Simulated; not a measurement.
# Electron bands of NiO by spin

NiO (space group Fm3̄m, No. 225), with a = 4.172 Å. An LDA+U calculation by the program (a plane-wave cutoff of 420 eV and 12 × 12 × 12 k-points). The cell of 2 atoms carries a moment of 2.00 μB. Zero is the Fermi level, the same for both spins.

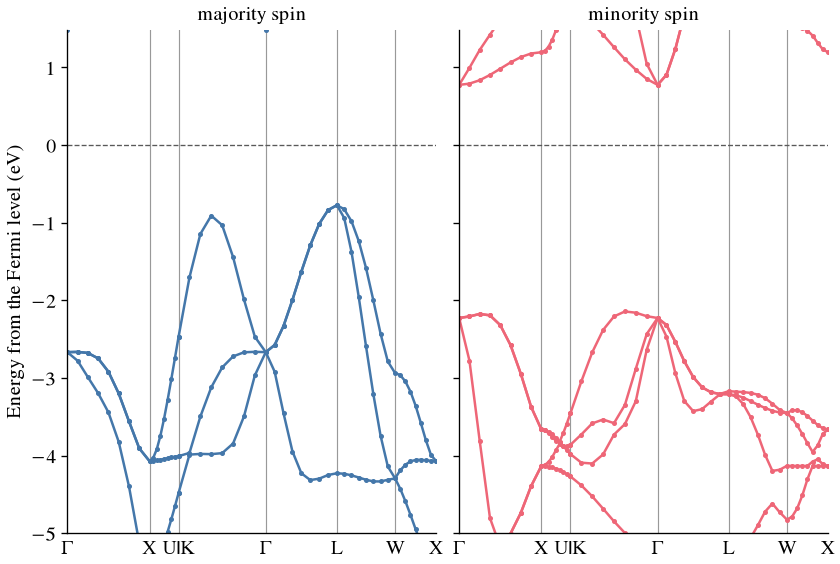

The majority spin has a gap of 2.26 eV at the Fermi level on these lines, from −0.78 to 1.48 eV. The minority spin has a gap of 2.92 eV at the Fermi level on these lines, from −2.14 to 0.78 eV. The bands are those of this one magnetic state; whether another order of the moments lies lower isn't tested here.

Run times and hardware (LDA+U, spin-polarised, NiO, 2 atoms, k-mesh 12×12×12, cutoff 420 eV), all on 4 threads of Arm Neoverse V1, shared host:

| run | dense mesh | wall time |
| --- | --- | --- |
| SCF | – | 4.5 s |
| SCF, dense-mesh levels and bands, from a saved state | 24×24×24 | 7.1 s |
